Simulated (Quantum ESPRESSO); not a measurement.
# PbTe: infrared lines

PbTe, cubic, space group Fm3̄m (No. 225), with a = 6.547 Å. Zone-centre modes computed with optB88-vdW in Quantum ESPRESSO (a plane-wave cutoff of 544 eV and 8 × 8 × 8 k-points), at the computed lattice constants. Each line is drawn with a width of 4 cm⁻¹, chosen for the plot; the lines are those of transverse modes, and the longitudinal ones of polar modes lie higher.

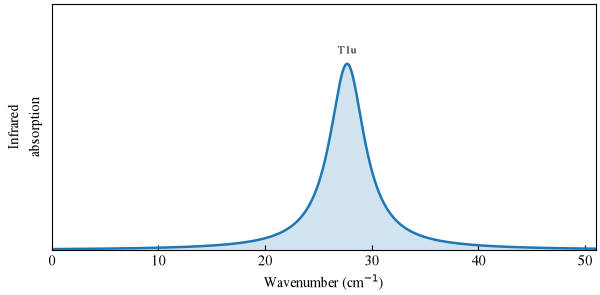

With two atoms in the primitive cell there are 3 optical modes. The two transverse ones lie at 27.7 cm⁻¹; the longitudinal one is lifted by its electric field.

The lowest polar modes of PbTe at the zone centre depend strongly on volume, functional and k-points, so their values here are no measure of the real ones.

Wall times in the study that this comes from, which may hold more runs than are used here (optB88-vdW, TePb, 2 atoms, k-mesh 8×8×8, cutoff 40 Ry), on shared hosts:

| program | run | hardware | wall time |
| --- | --- | --- | --- |
| Quantum ESPRESSO's pw.x | SCF | 4 MPI ranks of Intel Xeon Platinum 8488C (Sapphire Rapids) | 27 s |
| Quantum ESPRESSO's ph.x | phonons by linear response | 4 MPI ranks of Intel Xeon Platinum 8488C (Sapphire Rapids) | 2.7 min |
| Quantum ESPRESSO's dynmat.x | zone-centre modes, IR and Raman | 1 thread of Intel Xeon Platinum 8488C (Sapphire Rapids) | 0.64 s |

Each time is that of one step. Some steps read the files of earlier runs, which need not all be listed here.

[This study's Quantum ESPRESSO runs used version 7.5.]
